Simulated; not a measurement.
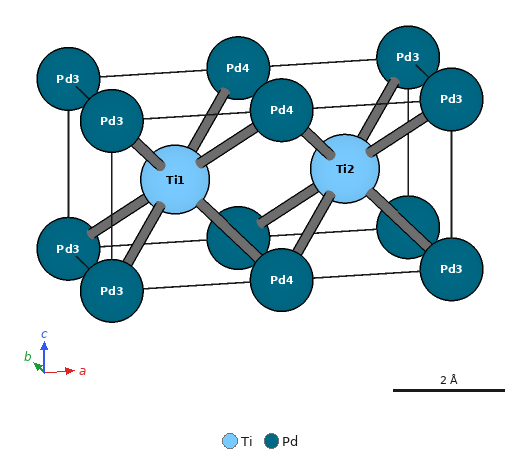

The input geometry (ball-and-stick view of the cell of the calculation, seen slightly off an axis; atoms are numbered from 1 in the order of the input). An atom can appear more than once, as a periodic image.

# Run report: TiPd, molecular dynamics (part 1 of 3)

System: TiPd (4 atoms in the cell).
Method: DFT, r2SCAN, PAW with the program's default frozen-core files, scalar-relativistic, no spin polarisation.

The structure derives from an entry of the Crystallography Open Database. It belongs to a series of runs on one base structure; here: 30 steps of 1.5 fs from 500 K. Figures and captions count atoms from 1; the log counts them from 0 in places.

Output
```
Warning: md: disabling space-group detection — thermal motion breaks the input geometry's symmetry, so no spatial operation reduces the k-mesh or symmetrises the density; time reversal is kept, so that k and −k are solved as one point where they differ and the mesh holds both, and exact exchange and, on two spinor components, a DFT+U term hold to it where the run has them: on two components no moment then forms, and a state that bears one, which a typed moment (crystal.atoms[].spin; refused beside efield: under a hybrid functional) reaches, can lie lower, under hf by electronvolts; crystal.symmetry.detect: false (a key that needs symmetry detection or time reversal refuses this as the deck is read) with time_reversal: false beside it drops time reversal too
Warning: output.stress: scf.convergence.dr2_threshold = 4e-9 eV (the default of an md: trajectory) is looser than the 4e-10 eV advised for a printed stress (1e-10 eV for each atom of the cell: 4). What an SCF threshold leaves in a stress goes as its square root, and in the free energy as the threshold itself, and one threshold admits the most on a small cell: of the crystals measured, under no hybrid functional and no lock of the moments, on runs that ended without the residual-converged pass, on stresses that held no estimate of that error, the worst erred by over 100 MPa in a component at 1e-7 eV an atom and by under 5 at 1e-10. Set scf.convergence.dr2_threshold to 4e-10 eV or tighter. The threshold is an SCF's pass mark: one that does not reach it within its budget of iterations ends unconverged, or closes short of it on a stop that the run arms, and scf.convergence.dr2_threshold's page says what that costs each kind of run
Engine: dft, x86_64-unknown-linux-gnu
Pseudopotentials: kind: paw
Pseudopotential: Ti, paw, valence charge 12, recommended cutoff 500 eV (meta_gga), Ti.paw
Pseudopotential: Pd, paw, valence charge 18, recommended cutoff 500 eV (meta_gga), Pd.paw
Functional definition: r2SCAN
  parameter k0 = 0.174
  parameter k1 = 0.065
  parameter a1 = 4.9479
  exchange = r2scan_x(k0 = k0, k1 = k1, a1 = a1)
  correlation = r2scan_c
Crystal: 4 atoms, lattice volume = 64.315 Å³
Basis set: ecut = 500 eV, 1619 PW (Γ), exchange–correlation on 192×96×96 points (64 copies of the dense FFT grid, shifted against one another)
Bands: 36, of which v1, the nominal top of the filled ones, is band 30 counted from 1 (29 counted from 0)
Symmetry: 1 space group operations
k-points: 56 of 108 (time reversal used)
Non-local potential: Ti, projectors of the file, l = 0: 3, l = 1: 2, l = 2: 3, l = 3: 1
Non-local potential: Pd, projectors of the file, l = 0: 2, l = 1: 2, l = 2: 2, l = 3: 1
PAW form: soft (Blöchl's): semilocal exchange-correlation on the pseudo side does not see the compensation charge
PAW frozen core: Ti, regenerated for the run's functional (the file was generated under x = pbe(κ = 0.804, μ = 0.2195149727645171), c = pbe(β = 0.06672455060314922))
PAW frozen core: Pd, regenerated for the run's functional (the file was generated under x = pbe(κ = 0.804, μ = 0.2195149727645171), c = pbe(β = 0.06672455060314922))
PAW one-centre angular grid: Ti, 590 points (default); XC on 160 Gauss nodes
PAW one-centre angular grid: Pd, 590 points (default); XC on 160 Gauss nodes
Initial density: superposition of atomic densities (neutral atoms: chi_scale 0, normalization atom), corrected by the library's trained network
Initial wavefunctions: pseudopotential atomic-orbital guess
Functional: x = r2scan, c = r2scan; τ floored in thin density (d = 2e-4 eV/Å³)
SCF iter   1: F=—  HF=-18982.126386 eV  |F-HF|=—  |Δ(HF+E_count)|=         —  Δρ=2.31e-2  dr2=5.18e-1  dr2_τ=5.39e-2  ethr=1.77e-3  ⟨swp⟩=4.1  Hψ=6765  notcnv=0
preconditioner: auto → Kerker (q_TF=auto, 2.697 Å⁻¹)  [metal: Δε(μ)=0.039 eV  Ē_g=4.688 eV  σ=0.080 eV  W_gap=0.12  n_scr=16 (ndim 8)  ℏωp=24.5 eV  f_vac=0.000  D(μ)=8.00/eV (n_scr^D=116)]
SCF iter   2: F=—  HF=-18982.132200 eV  |F-HF|=—  |Δ(HF+E_count)|=   5.81e-3  Δρ=1.06e-2  dr2=4.85e-2  dr2_τ=1.87e-2  ethr=8.63e-4  ⟨swp⟩=2.6  Hψ=3282  notcnv=0
SCF iter   3: F=—  HF=-18982.131356 eV  |F-HF|=—  |Δ(HF+E_count)|=   8.45e-4  Δρ=4.01e-3  dr2=7.44e-3  dr2_τ=2.96e-4  ethr=8.08e-5  ⟨swp⟩=2.0  Hψ=3070  notcnv=0
SCF iter   4: F=—  HF=-18982.131510 eV  |F-HF|=—  |Δ(HF+E_count)|=   1.54e-4  Δρ=1.30e-3  dr2=5.43e-4  dr2_τ=1.42e-4  ethr=1.24e-5  ⟨swp⟩=2.1  Hψ=2752  notcnv=0
SCF iter   5: F=—  HF=-18982.131754 eV  |F-HF|=—  |Δ(HF+E_count)|=   2.44e-4  Δρ=3.28e-4  dr2=7.42e-5  dr2_τ=3.26e-6  ethr=9.05e-7  ⟨swp⟩=2.9  Hψ=4147  notcnv=0
SCF iter   6: F=—  HF=-18982.131800 eV  |F-HF|=—  |Δ(HF+E_count)|=   4.54e-5  Δρ=6.97e-4  dr2=8.37e-4  dr2_τ=1.96e-5  ethr=1.24e-7  ⟨swp⟩=2.0  Hψ=3133  notcnv=0  recentre
SCF iter   7: F=—  HF=-18982.131769 eV  |F-HF|=—  |Δ(HF+E_count)|=   3.06e-5  Δρ=9.05e-5  dr2=4.81e-6  dr2_τ=1.24e-7  ethr=1.24e-7  ⟨swp⟩=2.1  Hψ=2608  notcnv=0
SCF iter   8: F=—  HF=-18982.131779 eV  |F-HF|=—  |Δ(HF+E_count)|=   1.03e-5  Δρ=2.80e-5  dr2=6.79e-7  dr2_τ=3.27e-8  ethr=8.01e-9  ⟨swp⟩=2.1  Hψ=2935  notcnv=0
SCF iter   9: F=—  HF=-18982.131779 eV  |F-HF|=—  |Δ(HF+E_count)|=   6.76e-9  Δρ=9.78e-6  dr2=8.26e-8  dr2_τ=1.79e-9  ethr=1.13e-9  ⟨swp⟩=2.0  Hψ=2492  notcnv=0
SCF iter  10: F=—  HF=-18982.131779 eV  |F-HF|=—  |Δ(HF+E_count)|=   1.25e-8  Δρ=6.09e-6  dr2=3.78e-8  dr2_τ=2.47e-9  ethr=1.38e-10  ⟨swp⟩=2.0  Hψ=2674  notcnv=0
SCF iter  11: F=-18982.131779 eV  HF=-18982.131779 eV  |F-HF|=2.55e-10  |Δ(HF+E_count)|=   2.55e-9  Δρ=1.60e-6  dr2=1.39e-9  dr2_τ=8.76e-11  ethr=6.67e-12  ⟨swp⟩=3.0  Hψ=6862  notcnv=0
SCF 1 converged in 11 iterations: F = -18982.131779 eV  dr2 = 1.39e-9
  greatest PAW one-centre occupation: 1.003 electrons in one spin orbital (limit 2), on the Pd atom at site 3 (counted from 0), in its partial waves of l = 0
md step     0: t =     0.00 fs  T =   375.0 K  F+E_penalty+E_count = -18982.13177937 eV  E_kin = 0.193890 eV  P_inst = -3.5519 GPa  (11 SCF iters)
Initial density: handed on by an earlier stage of this run
Initial wavefunctions: those handed on with the density
iter 1 solved again at ethr=4.72e-6 eV; its pass at ethr=3.10e-3 eV (dr2=2.83e-3 eV) is discarded
SCF iter   1: F=—  HF=-18982.125884 eV  |F-HF|=—  |Δ(HF+E_count)|=         —  Δρ=1.09e-3  dr2=1.65e-3  dr2_τ=9.48e-3  ethr=4.72e-6  ⟨swp⟩=2.1  Hψ=8672  notcnv=0
preconditioner: auto → Kerker (q_TF=auto, 2.697 Å⁻¹)  [metal: Δε(μ)=0.049 eV  Ē_g=4.467 eV  σ=0.080 eV  W_gap=0.15  n_scr=16 (ndim 8)  ℏωp=24.5 eV  f_vac=0.000  D(μ)=7.78/eV (n_scr^D=116)]
SCF iter   2: F=—  HF=-18982.131671 eV  |F-HF|=—  |Δ(HF+E_count)|=   5.79e-3  Δρ=1.60e-3  dr2=3.44e-3  dr2_τ=1.28e-4  ethr=2.75e-6  ⟨swp⟩=2.0  Hψ=3623  notcnv=0
SCF iter   3: F=—  HF=-18982.131538 eV  |F-HF|=—  |Δ(HF+E_count)|=   1.32e-4  Δρ=5.22e-4  dr2=1.57e-4  dr2_τ=6.34e-6  ethr=2.75e-6  ⟨swp⟩=1.4  Hψ=2062  notcnv=0
SCF iter   4: F=—  HF=-18982.131536 eV  |F-HF|=—  |Δ(HF+E_count)|=   1.84e-6  Δρ=2.84e-4  dr2=1.28e-4  dr2_τ=5.58e-6  ethr=2.61e-7  ⟨swp⟩=2.0  Hψ=2791  notcnv=0
SCF iter   5: F=—  HF=-18982.131538 eV  |F-HF|=—  |Δ(HF+E_count)|=   1.83e-6  Δρ=6.81e-5  dr2=4.41e-6  dr2_τ=9.09e-8  ethr=2.13e-7  ⟨swp⟩=1.1  Hψ=2026  notcnv=0
SCF iter   6: F=—  HF=-18982.131532 eV  |F-HF|=—  |Δ(HF+E_count)|=   5.88e-6  Δρ=4.23e-5  dr2=1.55e-6  dr2_τ=1.13e-7  ethr=7.35e-9  ⟨swp⟩=2.0  Hψ=2726  notcnv=0
SCF iter   7: F=—  HF=-18982.131532 eV  |F-HF|=—  |Δ(HF+E_count)|=   1.23e-7  Δρ=1.85e-5  dr2=2.11e-7  dr2_τ=9.87e-9  ethr=2.58e-9  ⟨swp⟩=2.0  Hψ=2572  notcnv=0
SCF iter   8: F=—  HF=-18982.131532 eV  |F-HF|=—  |Δ(HF+E_count)|=  8.15e-10  Δρ=8.60e-6  dr2=4.22e-8  dr2_τ=1.55e-9  ethr=3.52e-10  ⟨swp⟩=2.2  Hψ=2797  notcnv=0
SCF iter   9: F=—  HF=-18982.131532 eV  |F-HF|=—  |Δ(HF+E_count)|=   1.06e-9  Δρ=4.09e-6  dr2=1.17e-8  dr2_τ=2.81e-10  ethr=7.04e-11  ⟨swp⟩=1.3  Hψ=2201  notcnv=0
SCF iter  10: F=-18982.131532 eV  HF=-18982.131532 eV  |F-HF|=7.57e-10  |Δ(HF+E_count)|=  7.28e-10  Δρ=1.22e-6  dr2=1.20e-9  dr2_τ=9.98e-11  ethr=6.67e-12  ⟨swp⟩=4.0  Hψ=6547  notcnv=0
SCF 2 converged in 10 iterations: F = -18982.131532 eV  dr2 = 1.20e-9
md step     1: t =     1.50 fs  T =   342.8 K  F+E_penalty+E_count = -18982.13153213 eV  E_kin = 0.177263 eV  P_inst = -3.5753 GPa  (10 SCF iters)
[... from here on the SCF iterations and repeated set-up lines of each step are left out, up to the last step ...]
SCF 3 converged in 11 iterations: F = -18982.130833 eV  dr2 = 3.60e-10
md step     2: t =     3.00 fs  T =   293.9 K  F+E_penalty+E_count = -18982.13083319 eV  E_kin = 0.151954 eV  P_inst = -3.6054 GPa  (11 SCF iters)
SCF 4 converged in 10 iterations: F = -18982.129701 eV  dr2 = 2.55e-9
md step     3: t =     4.50 fs  T =   333.1 K  F+E_penalty+E_count = -18982.12970114 eV  E_kin = 0.172214 eV  P_inst = -3.5527 GPa  (10 SCF iters)
SCF 5 converged in 10 iterations: F = -18982.128284 eV  dr2 = 1.51e-9
md step     4: t =     6.00 fs  T =   266.1 K  F+E_penalty+E_count = -18982.12828450 eV  E_kin = 0.137568 eV  P_inst = -3.5859 GPa  (10 SCF iters)
SCF 6 converged in 8 iterations: F = -18982.126653 eV  dr2 = 2.67e-10
md step     5: t =     7.50 fs  T =   287.7 K  F+E_penalty+E_count = -18982.12665345 eV  E_kin = 0.148743 eV  P_inst = -3.5389 GPa  (8 SCF iters)
SCF 7 converged in 8 iterations: F = -18982.124565 eV  dr2 = 7.18e-10
md step     6: t =     9.00 fs  T =   300.5 K  F+E_penalty+E_count = -18982.12456545 eV  E_kin = 0.155383 eV  P_inst = -3.4922 GPa  (8 SCF iters)
SCF 8 converged in 7 iterations: F = -18982.121907 eV  dr2 = 1.05e-9
md step     7: t =    10.50 fs  T =   337.1 K  F+E_penalty+E_count = -18982.12190675 eV  E_kin = 0.174319 eV  P_inst = -3.4164 GPa  (7 SCF iters)
SCF 9 converged in 8 iterations: F = -18982.118526 eV  dr2 = 1.54e-9
md step     8: t =    12.00 fs  T =   379.6 K  F+E_penalty+E_count = -18982.11852588 eV  E_kin = 0.196275 eV  P_inst = -3.3245 GPa  (8 SCF iters)
SCF 10 converged in 7 iterations: F = -18982.114368 eV  dr2 = 3.02e-9
md step     9: t =    13.50 fs  T =   362.8 K  F+E_penalty+E_count = -18982.11436757 eV  E_kin = 0.187578 eV  P_inst = -3.2725 GPa  (7 SCF iters)
SCF 11 converged in 10 iterations: F = -18982.109315 eV  dr2 = 4.76e-10
md step    10: t =    15.00 fs  T =   456.7 K  F+E_penalty+E_count = -18982.10931508 eV  E_kin = 0.236137 eV  P_inst = -3.1122 GPa  (10 SCF iters)
SCF 12 converged in 6 iterations: F = -18982.103580 eV  dr2 = 2.30e-9
md step    11: t =    16.50 fs  T =   467.9 K  F+E_penalty+E_count = -18982.10358050 eV  E_kin = 0.241938 eV  P_inst = -3.0113 GPa  (6 SCF iters)
SCF 13 converged in 7 iterations: F = -18982.097252 eV  dr2 = 3.17e-9
md step    12: t =    18.00 fs  T =   487.7 K  F+E_penalty+E_count = -18982.09725240 eV  E_kin = 0.252171 eV  P_inst = -2.8946 GPa  (7 SCF iters)
SCF 14 converged in 7 iterations: F = -18982.090318 eV  dr2 = 1.71e-9
md step    13: t =    19.50 fs  T =   440.5 K  F+E_penalty+E_count = -18982.09031821 eV  E_kin = 0.227782 eV  P_inst = -2.8271 GPa  (7 SCF iters)
SCF 15 converged in 8 iterations: F = -18982.083066 eV  dr2 = 1.22e-9
md step    14: t =    21.00 fs  T =   451.7 K  F+E_penalty+E_count = -18982.08306587 eV  E_kin = 0.233545 eV  P_inst = -2.7045 GPa  (8 SCF iters)
SCF 16 converged in 7 iterations: F = -18982.075433 eV  dr2 = 2.43e-9
md step    15: t =    22.50 fs  T =   452.9 K  F+E_penalty+E_count = -18982.07543318 eV  E_kin = 0.234170 eV  P_inst = -2.5854 GPa  (7 SCF iters)
SCF 17 converged in 8 iterations: F = -18982.067920 eV  dr2 = 2.08e-10
md step    16: t =    24.00 fs  T =   379.2 K  F+E_penalty+E_count = -18982.06792043 eV  E_kin = 0.196039 eV  P_inst = -2.5340 GPa  (8 SCF iters)
SCF 18 converged in 6 iterations: F = -18982.061191 eV  dr2 = 1.63e-9
md step    17: t =    25.50 fs  T =   350.3 K  F+E_penalty+E_count = -18982.06119116 eV  E_kin = 0.181120 eV  P_inst = -2.4557 GPa  (6 SCF iters)
SCF 19 converged in 6 iterations: F = -18982.055087 eV  dr2 = 1.50e-9
md step    18: t =    27.00 fs  T =   384.9 K  F+E_penalty+E_count = -18982.05508721 eV  E_kin = 0.199003 eV  P_inst = -2.3301 GPa  (6 SCF iters)
SCF 20 converged in 6 iterations: F = -18982.049326 eV  dr2 = 9.33e-10
md step    19: t =    28.50 fs  T =   389.3 K  F+E_penalty+E_count = -18982.04932642 eV  E_kin = 0.201272 eV  P_inst = -2.2348 GPa  (6 SCF iters)
SCF 21 converged in 10 iterations: F = -18982.044299 eV  dr2 = 5.94e-10
md step    20: t =    30.00 fs  T =   346.9 K  F+E_penalty+E_count = -18982.04429911 eV  E_kin = 0.179364 eV  P_inst = -2.1903 GPa  (10 SCF iters)
SCF 22 converged in 6 iterations: F = -18982.040330 eV  dr2 = 2.90e-9
md step    21: t =    31.50 fs  T =   311.5 K  F+E_penalty+E_count = -18982.04032979 eV  E_kin = 0.161040 eV  P_inst = -2.1541 GPa  (6 SCF iters)
SCF 23 converged in 7 iterations: F = -18982.036801 eV  dr2 = 1.71e-9
md step    22: t =    33.00 fs  T =   306.8 K  F+E_penalty+E_count = -18982.03680114 eV  E_kin = 0.158624 eV  P_inst = -2.0966 GPa  (7 SCF iters)
SCF 24 converged in 7 iterations: F = -18982.033622 eV  dr2 = 1.16e-9
md step    23: t =    34.50 fs  T =   326.8 K  F+E_penalty+E_count = -18982.03362159 eV  E_kin = 0.168990 eV  P_inst = -2.0229 GPa  (7 SCF iters)
SCF 25 converged in 8 iterations: F = -18982.032206 eV  dr2 = 2.48e-9
md step    24: t =    36.00 fs  T =   321.3 K  F+E_penalty+E_count = -18982.03220614 eV  E_kin = 0.166142 eV  P_inst = -1.9935 GPa  (8 SCF iters)
SCF 26 converged in 6 iterations: F = -18982.032639 eV  dr2 = 1.30e-9
md step    25: t =    37.50 fs  T =   357.5 K  F+E_penalty+E_count = -18982.03263909 eV  E_kin = 0.184832 eV  P_inst = -1.9498 GPa  (6 SCF iters)
SCF 27 converged in 6 iterations: F = -18982.034189 eV  dr2 = 2.76e-9
md step    26: t =    39.00 fs  T =   381.2 K  F+E_penalty+E_count = -18982.03418945 eV  E_kin = 0.197099 eV  P_inst = -1.9284 GPa  (6 SCF iters)
SCF 28 converged in 7 iterations: F = -18982.036128 eV  dr2 = 3.87e-9
md step    27: t =    40.50 fs  T =   389.0 K  F+E_penalty+E_count = -18982.03612826 eV  E_kin = 0.201116 eV  P_inst = -1.9225 GPa  (7 SCF iters)
SCF 29 converged in 8 iterations: F = -18982.038573 eV  dr2 = 4.71e-10
md step    28: t =    42.00 fs  T =   363.9 K  F+E_penalty+E_count = -18982.03857292 eV  E_kin = 0.188176 eV  P_inst = -1.9521 GPa  (8 SCF iters)
SCF 30 converged in 8 iterations: F = -18982.042295 eV  dr2 = 5.84e-10
```

Timing: the run behind this (4 atoms in its input) took 2 min (wall time) on 2 threads of AMD EPYC 9R45 (Zen 5), with a peak memory of 0.64 GiB. Command: `dft run input.yaml --threads 2 --pin off --max-ram 4096MiB --backend cpu --events-out ev --progress --plain --runs-dir out`. The host was shared, and the program was a development build.
